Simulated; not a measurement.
**SiNi2: density, localisation and related maps**

```yaml
crystal:
  lattice:
    - [4.99000, 0.00000, 0.00000]
    - [0.00000, 3.72000, 0.00000]
    - [0.00000, 0.00000, 7.03000]
  atoms:
    - { symbol: Ni, position: [0.32500, 0.75000, 0.93700] }
    - { symbol: Ni, position: [0.67500, 0.25000, 0.06300] }
    - { symbol: Ni, position: [0.17500, 0.25000, 0.43700] }
    - { symbol: Ni, position: [0.82500, 0.75000, 0.56300] }
    - { symbol: Ni, position: [0.45800, 0.75000, 0.29700] }
    - { symbol: Ni, position: [0.54200, 0.25000, 0.70300] }
    - { symbol: Ni, position: [0.04200, 0.25000, 0.79700] }
    - { symbol: Ni, position: [0.95800, 0.75000, 0.20300] }
    - { symbol: Si, position: [0.78600, 0.75000, 0.88600] }
    - { symbol: Si, position: [0.21400, 0.25000, 0.11400] }
    - { symbol: Si, position: [0.71400, 0.25000, 0.38600] }
    - { symbol: Si, position: [0.28600, 0.75000, 0.61400] }
```

Space group Pnma; not relaxed (largest force 0.4 eV/Å); computed pressure about −4 GPa in this cell; the program warned that a starting moment wasn't kept; spin-polarised, but the moments vanished.

Level of theory: Kohn-Sham DFT of a periodic cell, r2SCAN, built-in PAW.

Core electrons are frozen (PAW), and the valence fields are smoothed inside the atomic spheres.

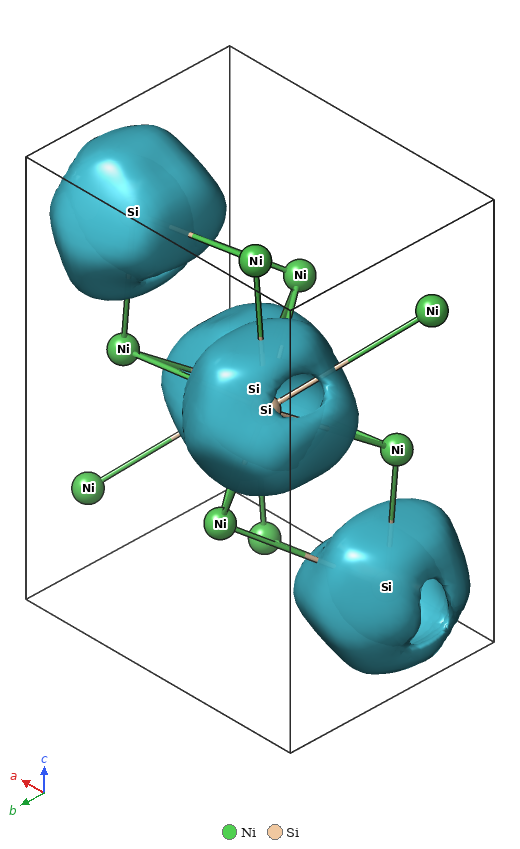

Figure 1. Isosurface of the electron localisation function at 0.55 (cyan), seen at an oblique angle. Only the valence region is drawn (cores and ρ < 0.01 e/Å³ removed). Sticks mark near contacts.

**Identify the bonds, lone pairs and shells in this picture.**

The surface consists of four regions wrapped around Si (the valence shell of each), counted in one cell of 12 atoms. Any copies at cell faces, edges or corners count once. Along the contacts the grid gives the following. Si–Ni (2.28 Å): the ELF peaks at about 0.70 in the valence shell of Si, 0.9 Å from its nucleus, and is about 0.50 at the midpoint. Si–Ni (2.33 Å): the ELF peaks at about 0.65 in the valence shell of Si, 0.9 Å from its nucleus, and is about 0.45 at the midpoint.

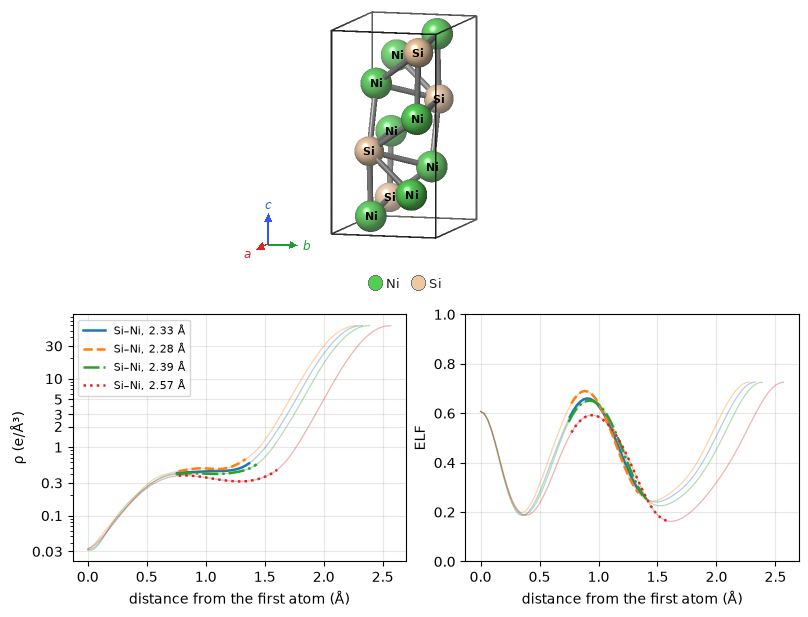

Figure 2. Valence charge density (pseudo) and ELF along straight lines between neighbouring atoms. Thin, pale parts lie inside the atomic spheres. The structure is drawn too.

**Compare the contacts.**

Si–Ni (2.33 Å): ρ is about 0.45 e/Å³ halfway; the ELF peaks at about 0.65 in the valence shell of Si, 0.9 Å from its nucleus, and is about 0.45 at the midpoint.
Si–Ni (2.28 Å): ρ at the midpoint is about 0.48 e/Å³; the ELF peaks at about 0.70 in the valence shell of Si, 0.9 Å from its nucleus, and is about 0.50 at the midpoint.
Si–Ni (2.39 Å): ρ at the midpoint is about 0.41 e/Å³; the ELF peaks at about 0.65 in the valence shell of Si, 0.9 Å from its nucleus, and is about 0.45 at the midpoint.
Si–Ni (2.57 Å): ρ at the midpoint is about 0.32 e/Å³; the ELF peaks at about 0.60 in the valence shell of Si, 0.9 Å from its nucleus, and is about 0.40 at the midpoint.

**Does the calculation give a band gap?**

It is gapless in this calculation (a metal or semimetal).

Timing: the r2SCAN band structure behind this (12 atoms in its input) took 2.4 min of wall time on 4 threads of Arm Neoverse V2, with a peak memory of 2.3 GiB. Command: `dft run input.yaml --threads 4 --pin off --max-ram 11264MiB --backend cpu --events-out ev --progress --plain --runs-dir out`. The host was shared with other jobs. The program was a development build.
